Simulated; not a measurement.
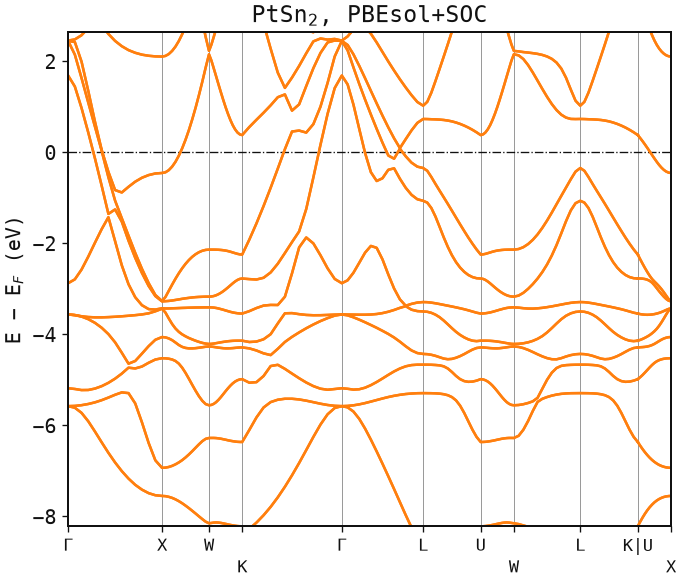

Band structure. Energies are counted from the Fermi level.

### Which Bravais lattice do the labels of the path belong to?

A face-centred cubic lattice: the path Γ–X–W–K–Γ–L–U–W–L–K|U–X runs through the special points of its Brillouin zone.

This input was run:

```yaml
crystal:
  lattice:
    - [0.0, 3.2125, 3.2125]
    - [3.2125, 0.0, 3.2125]
    - [3.2125, 3.2125, 0.0]
  atoms:
    - { symbol: Pt, position: [0.0, 0.0, 0.0] }
    - { symbol: Sn, position: [0.75, 0.75, 0.75] }
    - { symbol: Sn, position: [0.25, 0.25, 0.25] }
hamiltonian:
  xc: pbesol
  pseudopotentials: { kind: paw_fr }
magnetization:
  noncollinear: true
  spin_orbit: true
kpoints:
  mp_grid: { grid: [7, 7, 7] }
  band_path:
    path:
      - [[0.0, 0.0, 0.0], [0.5, 0.0, 0.5], [0.5, 0.25, 0.75], [0.375, 0.375, 0.75], [0.0, 0.0, 0.0], [0.5, 0.5, 0.5], [0.625, 0.25, 0.625], [0.5, 0.25, 0.75], [0.5, 0.5, 0.5], [0.375, 0.375, 0.75]]
      - [[0.625, 0.25, 0.625], [0.5, 0.0, 0.5]]
    npoints: 14
scf:
  occupations: { method: fermi_dirac, width: 0.05 }
  n_extra_bands: 7
output:
  forces: true
  stress: true
  eigenvalues: true
  fatbands: false
  write_density: true
  write_potential: true
  elf: true
  volumetric_format: npy
```

System: fluorite-type PtSn2, space group Fm-3m, 3 atoms in the primitive cell.

PBEsol, built-in PAW, spin-orbit coupling, no magnetisation, 7×7×7 k mesh, 420 eV cutoff, Fermi-Dirac smearing of 0.05 eV.

### Is there a gap at the Fermi level?

A metal: bands cross the Fermi level along this path.

### Which levels at U lie nearest to the Fermi level?

At U the nearest levels lie 2.24 eV below and 0.38 eV above the Fermi level.

The PAW data sets were made with another functional. Bands are joined in order of energy, so crossings between the computed points show as kinks or gaps.

Timing: the PBEsol band structure with spin-orbit coupling behind this (3 atoms in its input) took 32 s (wall time) on 2 threads of Intel Xeon Platinum 8488C (Sapphire Rapids), with a peak memory of 0.88 GiB. The command was `dft run input.yaml --threads 2 --pin off --max-ram 5632MiB --backend cpu --events-out ev --progress --plain --runs-dir out`. The host was shared with other jobs. The program was a development build.
